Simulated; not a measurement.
# CHBe (doublet): r2SCANh, CAM-B3LYP over a scan of the distance C1–H3, 6-31G

How well do these functionals follow the top wave-function level for CHBe (doublet) over a scan of the distance C1–H3?

Program: an electronic-structure code, Gaussian basis. Level of theory: 6-31G, all electrons in the functionals. These are calculated values, not measurements.

Plan: r2SCANh, CAM-B3LYP, at 0.881 Å; 0.990 Å; 1.082 Å; 1.182 Å; 1.351 Å; 1.482 Å; 1.742 Å; 2.009 Å; 2.435 Å; 2.871 Å; 3.738 Å.

33 further runs of the same task are left out: 14 for a known fault of the program, 15 that didn't finish, 4 set aside as unsound or not needed. Runs told in other sessions of the task aren't counted.

**1. What is computed**

The geometry derives from a PBE0/def2-TZVP stationary point (not a proven minimum). One bond is set to the value named and the two fragments are kept rigid.

3 atoms, charge 0, spin multiplicity 2.

Atoms are counted from 1 here; the program's logs count them from 0.

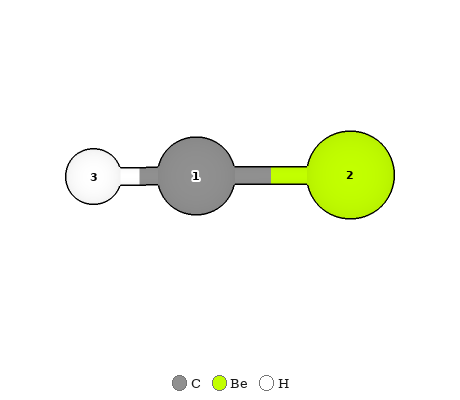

The structure; carbon grey, beryllium green, hydrogen white; atoms are numbered from 1 in the order of the file.

No dispersion term is added.

The geometry shown and the zero of energy belong to the point 1.082 Å. The yardstick, FCI, and other wave-function levels (R restricted, U unrestricted, valence and pair active spaces) come from earlier runs.

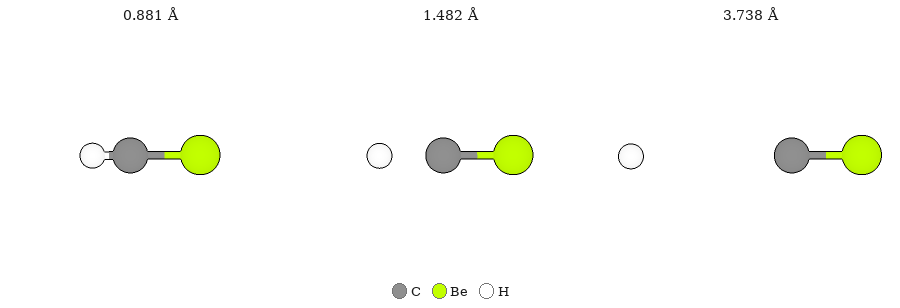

Three points of the scan; sticks are drawn by distance.

**2. r2SCANh, 0.881 Å**

The input, in.yaml:

```yaml
crystal:
  periodic: [false, false, false]
  atoms:
    - {symbol: C, position_ang: [0.000000, 0.000000, 0.247733]}
    - {symbol: Be, position_ang: [0.000000, 0.000000, -1.376467]}
    - {symbol: H, position_ang: [0.000000, 0.000000, 1.128733]}
basis:
  gaussian: {orbitals: 6-31G}
magnetization: {spin_polarized: true, initial_magnetization: 1}
hamiltonian: {xc: {name: r2SCANh}}
```

Started as:

```console
$ dft run in.yaml --threads 1 --pin off --events-out ev --progress --plain --max-ram 2393MiB
```

Log:

```text
Functional definition: r2SCANh
  name "r2SCANh"
  cite "Bursch, Neugebauer, Ehlert & Grimme, J. Chem. Phys. 156, 134105 (2022) doi:10.1063/5.0086040"
  cite "Furness, Kaplan, Ning, Perdew & Sun, J. Phys. Chem. Lett. 11, 8208 (2020) doi:10.1021/acs.jpclett.0c02405"
  cite "Furness, Kaplan, Ning, Perdew & Sun, J. Phys. Chem. Lett. 11, 9248 (2020) doi:10.1021/acs.jpclett.0c03077"
  parent r2scan
  parameter a = 0.1
  parameter k0 = 0.174
  parameter k1 = 0.065
  parameter a1 = 4.9479
  exchange = (1 - a)*r2scan_x(k0 = k0, k1 = k1, a1 = a1) + a*exact_x
  correlation = r2scan_c
284 factors; integrals over basis functions are off by at most 2.4e-4 eV
mean field evaluation 1: about -1437.0507 eV, gradient 3.4e1 eV
mean field evaluation 2: about -1411.9270 eV, gradient 5.4e1 eV
mean field evaluation 4: about -1445.2695 eV, gradient 7.0e0 eV
mean field evaluation 8: about -1445.6421 eV, gradient 1.7e-1 eV
mean field evaluation 16: about -1446.5658 eV, gradient 1.6e0 eV
mean field evaluation 32: about -1445.6506 eV, gradient 3.6e-4 eV
mean field -1446.97668902 eV, -53.1754125255 hartree, gradient 1.1e-5 eV, S^2 1.756569; 5 other end points of the search recorded, 0 dependent functions left out
reference -1446.97669713 eV, -53.1754128234 hartree; 6, 5 occupied and 14, 15 virtual orbitals, 284 factors
Total energy: -1446.97669713 eV, -53.1754128234 hartree
```

Run time: 2.1 s. Hardware: 1 thread of AMD EPYC 7B13, shared host.

From the report: ⟨S²⟩ of the determinant 1.757 (pure doublet: 0.75). The determinant of r2SCANh (⟨S²⟩ 1.76) is far from a pure spin state, so its energy mixes those of several spin states; that is harmless only where they are near-degenerate.

**3. r2SCANh, 0.990 Å**

The input, in.yaml:

```yaml
crystal:
  periodic: [false, false, false]
  atoms:
    - {symbol: C, position_ang: [0.000000, 0.000000, 0.211400]}
    - {symbol: Be, position_ang: [0.000000, 0.000000, -1.412800]}
    - {symbol: H, position_ang: [0.000000, 0.000000, 1.201400]}
basis:
  gaussian: {orbitals: 6-31G}
magnetization: {spin_polarized: true, initial_magnetization: 1}
hamiltonian: {xc: {name: r2SCANh}}
```

The command is unchanged.

Log, shortened:

```text
Functional definition: r2SCANh
  name "r2SCANh"
  cite "Bursch, Neugebauer, Ehlert & Grimme, J. Chem. Phys. 156, 134105 (2022) doi:10.1063/5.0086040"
  cite "Furness, Kaplan, Ning, Perdew & Sun, J. Phys. Chem. Lett. 11, 8208 (2020) doi:10.1021/acs.jpclett.0c02405"
  cite "Furness, Kaplan, Ning, Perdew & Sun, J. Phys. Chem. Lett. 11, 9248 (2020) doi:10.1021/acs.jpclett.0c03077"
  parent r2scan
[...]
284 factors; integrals over basis functions are off by at most 2.3e-4 eV
[...]
mean field -1447.93228063 eV, -53.2105298692 hartree, gradient 1.8e-5 eV, S^2 1.757690; 5 other end points of the search recorded, 0 dependent functions left out
reference -1447.93228877 eV, -53.2105301684 hartree; 6, 5 occupied and 14, 15 virtual orbitals, 284 factors
Total energy: -1447.93228877 eV, -53.2105301684 hartree
```

Wall time 2.4 s (1 thread of AMD EPYC 7B13, shared host).

From the report: ⟨S²⟩ of the determinant 1.758 (pure doublet: 0.75). The determinant of r2SCANh (⟨S²⟩ 1.76) is far from a pure spin state, so its energy mixes those of several spin states; that is harmless only where they are near-degenerate.

**4. r2SCANh, 1.082 Å**

The input, in.yaml:

```yaml
crystal:
  periodic: [false, false, false]
  atoms:
    - {symbol: C, position_ang: [0.000000, 0.000000, 0.180833]}
    - {symbol: Be, position_ang: [0.000000, 0.000000, -1.443367]}
    - {symbol: H, position_ang: [0.000000, 0.000000, 1.262533]}
basis:
  gaussian: {orbitals: 6-31G}
magnetization: {spin_polarized: true, initial_magnetization: 1}
hamiltonian: {xc: {name: r2SCANh}}
```

Launched as before.

Log, shortened:

```text
Functional definition: r2SCANh
  name "r2SCANh"
  cite "Bursch, Neugebauer, Ehlert & Grimme, J. Chem. Phys. 156, 134105 (2022) doi:10.1063/5.0086040"
  cite "Furness, Kaplan, Ning, Perdew & Sun, J. Phys. Chem. Lett. 11, 8208 (2020) doi:10.1021/acs.jpclett.0c02405"
  cite "Furness, Kaplan, Ning, Perdew & Sun, J. Phys. Chem. Lett. 11, 9248 (2020) doi:10.1021/acs.jpclett.0c03077"
  parent r2scan
[...]
284 factors; integrals over basis functions are off by at most 2.3e-4 eV
[...]
mean field -1448.12880857 eV, -53.2177521381 hartree, gradient 8.0e-6 eV, S^2 1.759102; 5 other end points of the search recorded, 0 dependent functions left out
reference -1448.12881678 eV, -53.2177524395 hartree; 6, 5 occupied and 14, 15 virtual orbitals, 284 factors
Total energy: -1448.12881678 eV, -53.2177524395 hartree
```

It took 1.8 s on 1 thread of AMD EPYC 7B13, shared host.

From the report: ⟨S²⟩ of the determinant 1.759 (pure doublet: 0.75). The determinant of r2SCANh (⟨S²⟩ 1.76) is far from a pure spin state, so its energy mixes those of several spin states; that is harmless only where they are near-degenerate.

**5. r2SCANh, 1.182 Å**

The input, in.yaml:

```yaml
crystal:
  periodic: [false, false, false]
  atoms:
    - {symbol: C, position_ang: [0.000000, 0.000000, 0.147400]}
    - {symbol: Be, position_ang: [0.000000, 0.000000, -1.476800]}
    - {symbol: H, position_ang: [0.000000, 0.000000, 1.329400]}
basis:
  gaussian: {orbitals: 6-31G}
magnetization: {spin_polarized: true, initial_magnetization: 1}
hamiltonian: {xc: {name: r2SCANh}}
```

The command is unchanged.

Log, shortened:

```text
Functional definition: r2SCANh
  name "r2SCANh"
  cite "Bursch, Neugebauer, Ehlert & Grimme, J. Chem. Phys. 156, 134105 (2022) doi:10.1063/5.0086040"
  cite "Furness, Kaplan, Ning, Perdew & Sun, J. Phys. Chem. Lett. 11, 8208 (2020) doi:10.1021/acs.jpclett.0c02405"
  cite "Furness, Kaplan, Ning, Perdew & Sun, J. Phys. Chem. Lett. 11, 9248 (2020) doi:10.1021/acs.jpclett.0c03077"
  parent r2scan
[...]
284 factors; integrals over basis functions are off by at most 2.4e-4 eV
[...]
mean field -1447.98640323 eV, -53.2125188383 hartree, gradient 1.5e-5 eV, S^2 1.761480; 4 other end points of the search recorded, 0 dependent functions left out
reference -1447.98641153 eV, -53.2125191432 hartree; 6, 5 occupied and 14, 15 virtual orbitals, 284 factors
Total energy: -1447.98641153 eV, -53.2125191432 hartree
```

Run time: 2 s. Hardware: 1 thread of AMD EPYC 7B13, shared host.

From the report: ⟨S²⟩ of the determinant 1.761 (pure doublet: 0.75). The determinant of r2SCANh (⟨S²⟩ 1.76) is far from a pure spin state, so its energy mixes those of several spin states; that is harmless only where they are near-degenerate.

From 1.082 Å: +3.3 kcal/mol.

**6. r2SCANh, 1.351 Å**

The input, in.yaml:

```yaml
crystal:
  periodic: [false, false, false]
  atoms:
    - {symbol: C, position_ang: [0.000000, 0.000000, 0.091067]}
    - {symbol: Be, position_ang: [0.000000, 0.000000, -1.533133]}
    - {symbol: H, position_ang: [0.000000, 0.000000, 1.442067]}
basis:
  gaussian: {orbitals: 6-31G}
magnetization: {spin_polarized: true, initial_magnetization: 1}
hamiltonian: {xc: {name: r2SCANh}}
```

Launched as before.

Log, shortened:

```text
Functional definition: r2SCANh
  name "r2SCANh"
  cite "Bursch, Neugebauer, Ehlert & Grimme, J. Chem. Phys. 156, 134105 (2022) doi:10.1063/5.0086040"
  cite "Furness, Kaplan, Ning, Perdew & Sun, J. Phys. Chem. Lett. 11, 8208 (2020) doi:10.1021/acs.jpclett.0c02405"
  cite "Furness, Kaplan, Ning, Perdew & Sun, J. Phys. Chem. Lett. 11, 9248 (2020) doi:10.1021/acs.jpclett.0c03077"
  parent r2scan
[...]
284 factors; integrals over basis functions are off by at most 2.7e-4 eV
[...]
mean field -1447.33733370 eV, -53.1886659729 hartree, gradient 1.1e-5 eV, S^2 1.769741; 5 other end points of the search recorded, 0 dependent functions left out
reference -1447.33734217 eV, -53.1886662842 hartree; 6, 5 occupied and 14, 15 virtual orbitals, 284 factors
Total energy: -1447.33734217 eV, -53.1886662842 hartree
```

It took 2 s on 1 thread of AMD EPYC 7B13, shared host.

From the report: ⟨S²⟩ of the determinant 1.770 (pure doublet: 0.75). The determinant of r2SCANh (⟨S²⟩ 1.77) is far from a pure spin state, so its energy mixes those of several spin states; that is harmless only where they are near-degenerate.

From 1.082 Å: +18.3 kcal/mol.

**7. r2SCANh, 1.482 Å**

The input, in.yaml:

```yaml
crystal:
  periodic: [false, false, false]
  atoms:
    - {symbol: C, position_ang: [0.000000, 0.000000, 0.047400]}
    - {symbol: Be, position_ang: [0.000000, 0.000000, -1.576800]}
    - {symbol: H, position_ang: [0.000000, 0.000000, 1.529400]}
basis:
  gaussian: {orbitals: 6-31G}
magnetization: {spin_polarized: true, initial_magnetization: 1}
hamiltonian: {xc: {name: r2SCANh}}
```

The command is unchanged.

Log, shortened:

```text
Functional definition: r2SCANh
  name "r2SCANh"
  cite "Bursch, Neugebauer, Ehlert & Grimme, J. Chem. Phys. 156, 134105 (2022) doi:10.1063/5.0086040"
  cite "Furness, Kaplan, Ning, Perdew & Sun, J. Phys. Chem. Lett. 11, 8208 (2020) doi:10.1021/acs.jpclett.0c02405"
  cite "Furness, Kaplan, Ning, Perdew & Sun, J. Phys. Chem. Lett. 11, 9248 (2020) doi:10.1021/acs.jpclett.0c03077"
  parent r2scan
[...]
284 factors; integrals over basis functions are off by at most 2.8e-4 eV
[...]
mean field -1446.70755944 eV, -53.1655221959 hartree, gradient 1.7e-5 eV, S^2 1.785555; 4 other end points of the search recorded, 0 dependent functions left out
reference -1446.70756799 eV, -53.1655225099 hartree; 6, 5 occupied and 14, 15 virtual orbitals, 284 factors
Total energy: -1446.70756799 eV, -53.1655225099 hartree
```

Run time: 2.4 s. Hardware: 1 thread of AMD EPYC 7B13, shared host.

From the report: ⟨S²⟩ of the determinant 1.786 (pure doublet: 0.75). The determinant of r2SCANh (⟨S²⟩ 1.79) is far from a pure spin state, so its energy mixes those of several spin states; that is harmless only where they are near-degenerate.

From 1.082 Å: +32.8 kcal/mol.

**8. r2SCANh, 1.742 Å**

The input, in.yaml:

```yaml
crystal:
  periodic: [false, false, false]
  atoms:
    - {symbol: C, position_ang: [0.000000, 0.000000, -0.039267]}
    - {symbol: Be, position_ang: [0.000000, 0.000000, -1.663467]}
    - {symbol: H, position_ang: [0.000000, 0.000000, 1.702733]}
basis:
  gaussian: {orbitals: 6-31G}
magnetization: {spin_polarized: true, initial_magnetization: 1}
hamiltonian: {xc: {name: r2SCANh}}
```

Launched as before.

Log, shortened:

```text
Functional definition: r2SCANh
  name "r2SCANh"
  cite "Bursch, Neugebauer, Ehlert & Grimme, J. Chem. Phys. 156, 134105 (2022) doi:10.1063/5.0086040"
  cite "Furness, Kaplan, Ning, Perdew & Sun, J. Phys. Chem. Lett. 11, 8208 (2020) doi:10.1021/acs.jpclett.0c02405"
  cite "Furness, Kaplan, Ning, Perdew & Sun, J. Phys. Chem. Lett. 11, 9248 (2020) doi:10.1021/acs.jpclett.0c03077"
  parent r2scan
[...]
284 factors; integrals over basis functions are off by at most 2.1e-4 eV
[...]
mean field -1445.53165419 eV, -53.1223084748 hartree, gradient 2.3e-5 eV, S^2 1.912876; 5 other end points of the search recorded, 0 dependent functions left out
reference -1445.53166283 eV, -53.1223087926 hartree; 6, 5 occupied and 14, 15 virtual orbitals, 284 factors
Total energy: -1445.53166283 eV, -53.1223087926 hartree
```

Run time: 2 s. Hardware: 1 thread of AMD EPYC 7B13, shared host.

From the report: ⟨S²⟩ of the determinant 1.913 (pure doublet: 0.75). The determinant of r2SCANh (⟨S²⟩ 1.91) is far from a pure spin state, so its energy mixes those of several spin states; that is harmless only where they are near-degenerate.

From 1.082 Å: +59.9 kcal/mol.

**9. r2SCANh, 2.009 Å**

The input, in.yaml:

```yaml
crystal:
  periodic: [false, false, false]
  atoms:
    - {symbol: C, position_ang: [0.000000, 0.000000, -0.128267]}
    - {symbol: Be, position_ang: [0.000000, 0.000000, -1.752467]}
    - {symbol: H, position_ang: [0.000000, 0.000000, 1.880733]}
basis:
  gaussian: {orbitals: 6-31G}
magnetization: {spin_polarized: true, initial_magnetization: 1}
hamiltonian: {xc: {name: r2SCANh}}
```

Launched as before.

Log, shortened:

```text
Functional definition: r2SCANh
  name "r2SCANh"
  cite "Bursch, Neugebauer, Ehlert & Grimme, J. Chem. Phys. 156, 134105 (2022) doi:10.1063/5.0086040"
  cite "Furness, Kaplan, Ning, Perdew & Sun, J. Phys. Chem. Lett. 11, 8208 (2020) doi:10.1021/acs.jpclett.0c02405"
  cite "Furness, Kaplan, Ning, Perdew & Sun, J. Phys. Chem. Lett. 11, 9248 (2020) doi:10.1021/acs.jpclett.0c03077"
  parent r2scan
[...]
284 factors; integrals over basis functions are off by at most 2.1e-4 eV
[...]
mean field -1444.72639516 eV, -53.0927157515 hartree, gradient 1.4e-5 eV, S^2 2.165387; 4 other end points of the search recorded, 0 dependent functions left out
reference -1444.72640401 eV, -53.0927160765 hartree; 6, 5 occupied and 14, 15 virtual orbitals, 284 factors
Total energy: -1444.72640401 eV, -53.0927160765 hartree
```

It took 1.6 s on 1 thread of AMD EPYC 7B13, shared host.

From the report: ⟨S²⟩ of the determinant 2.165 (pure doublet: 0.75). The determinant of r2SCANh (⟨S²⟩ 2.17) is far from a pure spin state, so its energy mixes those of several spin states; that is harmless only where they are near-degenerate.

From 1.082 Å: +78.5 kcal/mol.

**10. r2SCANh, 2.435 Å**

The input, in.yaml:

```yaml
crystal:
  periodic: [false, false, false]
  atoms:
    - {symbol: C, position_ang: [0.000000, 0.000000, -0.270267]}
    - {symbol: Be, position_ang: [0.000000, 0.000000, -1.894467]}
    - {symbol: H, position_ang: [0.000000, 0.000000, 2.164733]}
basis:
  gaussian: {orbitals: 6-31G}
magnetization: {spin_polarized: true, initial_magnetization: 1}
hamiltonian: {xc: {name: r2SCANh}}
```

Launched as before.

Log, shortened:

```text
Functional definition: r2SCANh
  name "r2SCANh"
  cite "Bursch, Neugebauer, Ehlert & Grimme, J. Chem. Phys. 156, 134105 (2022) doi:10.1063/5.0086040"
  cite "Furness, Kaplan, Ning, Perdew & Sun, J. Phys. Chem. Lett. 11, 8208 (2020) doi:10.1021/acs.jpclett.0c02405"
  cite "Furness, Kaplan, Ning, Perdew & Sun, J. Phys. Chem. Lett. 11, 9248 (2020) doi:10.1021/acs.jpclett.0c03077"
  parent r2scan
[...]
284 factors; integrals over basis functions are off by at most 2.1e-4 eV
[...]
mean field -1444.11306986 eV, -53.0701764624 hartree, gradient 5.1e-5 eV, S^2 2.417549; 8 other end points of the search recorded, 0 dependent functions left out
reference -1444.11307908 eV, -53.0701768011 hartree; 6, 5 occupied and 14, 15 virtual orbitals, 284 factors
Total energy: -1444.11307908 eV, -53.0701768011 hartree
```

Wall time 5.5 s (1 thread of AMD EPYC 7B13, shared host).

From the report: ⟨S²⟩ of the determinant 2.418 (pure doublet: 0.75). The determinant of r2SCANh (⟨S²⟩ 2.42) is far from a pure spin state, so its energy mixes those of several spin states; that is harmless only where they are near-degenerate.

From 1.082 Å: +92.6 kcal/mol.

**11. r2SCANh, 2.871 Å**

The input, in.yaml:

```yaml
crystal:
  periodic: [false, false, false]
  atoms:
    - {symbol: C, position_ang: [0.000000, 0.000000, -0.415600]}
    - {symbol: Be, position_ang: [0.000000, 0.000000, -2.039800]}
    - {symbol: H, position_ang: [0.000000, 0.000000, 2.455400]}
basis:
  gaussian: {orbitals: 6-31G}
magnetization: {spin_polarized: true, initial_magnetization: 1}
hamiltonian: {xc: {name: r2SCANh}}
```

Same command.

Log, shortened:

```text
Functional definition: r2SCANh
  name "r2SCANh"
  cite "Bursch, Neugebauer, Ehlert & Grimme, J. Chem. Phys. 156, 134105 (2022) doi:10.1063/5.0086040"
  cite "Furness, Kaplan, Ning, Perdew & Sun, J. Phys. Chem. Lett. 11, 8208 (2020) doi:10.1021/acs.jpclett.0c02405"
  cite "Furness, Kaplan, Ning, Perdew & Sun, J. Phys. Chem. Lett. 11, 9248 (2020) doi:10.1021/acs.jpclett.0c03077"
  parent r2scan
[...]
284 factors; integrals over basis functions are off by at most 2.1e-4 eV
[...]
mean field -1443.90339193 eV, -53.0624709404 hartree, gradient 2.3e-5 eV, S^2 2.522001; 6 other end points of the search recorded, 0 dependent functions left out
reference -1443.90340150 eV, -53.0624712921 hartree; 6, 5 occupied and 14, 15 virtual orbitals, 284 factors
Total energy: -1443.90340150 eV, -53.0624712921 hartree
```

Wall time 2.8 s (1 thread of AMD EPYC 7B13, shared host).

From the report: ⟨S²⟩ of the determinant 2.522 (pure doublet: 0.75). The determinant of r2SCANh (⟨S²⟩ 2.52) is far from a pure spin state, so its energy mixes those of several spin states; that is harmless only where they are near-degenerate.

From 1.082 Å: +97.4 kcal/mol.

**12. r2SCANh, 3.738 Å**

The input, in.yaml:

```yaml
crystal:
  periodic: [false, false, false]
  atoms:
    - {symbol: C, position_ang: [0.000000, 0.000000, 0.704600]}
    - {symbol: Be, position_ang: [0.000000, 0.000000, 2.328800]}
    - {symbol: H, position_ang: [0.000000, 0.000000, -3.033400]}
basis:
  gaussian: {orbitals: 6-31G}
magnetization: {spin_polarized: true, initial_magnetization: 1}
hamiltonian: {xc: {name: r2SCANh}}
```

Same command.

Log, shortened:

```text
Functional definition: r2SCANh
  name "r2SCANh"
  cite "Bursch, Neugebauer, Ehlert & Grimme, J. Chem. Phys. 156, 134105 (2022) doi:10.1063/5.0086040"
  cite "Furness, Kaplan, Ning, Perdew & Sun, J. Phys. Chem. Lett. 11, 8208 (2020) doi:10.1021/acs.jpclett.0c02405"
  cite "Furness, Kaplan, Ning, Perdew & Sun, J. Phys. Chem. Lett. 11, 9248 (2020) doi:10.1021/acs.jpclett.0c03077"
  parent r2scan
[...]
284 factors; integrals over basis functions are off by at most 2.1e-4 eV
[...]
mean field -1443.81577568 eV, -53.0592511028 hartree, gradient 3.8e-6 eV, S^2 2.557537; 3 other end points of the search recorded, 0 dependent functions left out
reference -1443.81578592 eV, -53.0592514792 hartree; 6, 5 occupied and 14, 15 virtual orbitals, 284 factors
Total energy: -1443.81578592 eV, -53.0592514792 hartree
```

Wall time 2.9 s (1 thread of AMD EPYC 7B13, shared host).

From the report: ⟨S²⟩ of the determinant 2.558 (pure doublet: 0.75). The determinant of r2SCANh (⟨S²⟩ 2.56) is far from a pure spin state, so its energy mixes those of several spin states; that is harmless only where they are near-degenerate.

From 1.082 Å: +99.5 kcal/mol.

**13. CAM-B3LYP, 0.881 Å**

The input, in.yaml:

```yaml
crystal:
  periodic: [false, false, false]
  atoms:
    - {symbol: C, position_ang: [0.000000, 0.000000, 0.247733]}
    - {symbol: Be, position_ang: [0.000000, 0.000000, -1.376467]}
    - {symbol: H, position_ang: [0.000000, 0.000000, 1.128733]}
basis:
  gaussian: {orbitals: 6-31G}
magnetization: {spin_polarized: true, initial_magnetization: 1}
hamiltonian: {xc: {name: CAM-B3LYP}}
```

Same command.

Log, shortened:

```text
Functional definition: CAM-B3LYP
  name "CAM-B3LYP"
  cite "Yanai, Tew & Handy, Chem. Phys. Lett. 393, 51 (2004) doi:10.1016/j.cplett.2004.06.011"
  cite "Iikura, Tsuneda, Yanai & Hirao, J. Chem. Phys. 115, 3540 (2001) doi:10.1063/1.1383587"
  cite "Becke, Phys. Rev. A 38, 3098 (1988) doi:10.1103/PhysRevA.38.3098"
  cite "Lee, Yang & Parr, Phys. Rev. B 37, 785 (1988) doi:10.1103/PhysRevB.37.785"
  cite "Vosko, Wilk & Nusair, Can. J. Phys. 58, 1200 (1980) doi:10.1139/p80-159"
[...]
  # Exact exchange under (alpha + beta erf(omega r))/r, Becke's under what is left of 1/r.
[...]
284 factors; integrals over basis functions are off by at most 2.4e-4 eV
108 factors; integrals over basis functions are off by at most 3.9e-5 eV
[...]
mean field -1446.76190785 eV, -53.1675194632 hartree, gradient 5.9e-6 eV, S^2 1.753389; 4 other end points of the search recorded, 0 dependent functions left out
reference -1446.76198973 eV, -53.1675224720 hartree; 6, 5 occupied and 14, 15 virtual orbitals, 284 factors
Total energy: -1446.76198973 eV, -53.1675224720 hartree
```

It took 1.3 s on 1 thread of AMD EPYC 7B13, shared host.

From the report: ⟨S²⟩ of the determinant 1.753 (pure doublet: 0.75). The determinant of CAM-B3LYP (⟨S²⟩ 1.75) is far from a pure spin state, so its energy mixes those of several spin states; that is harmless only where they are near-degenerate.

[end of part 1 of 2]
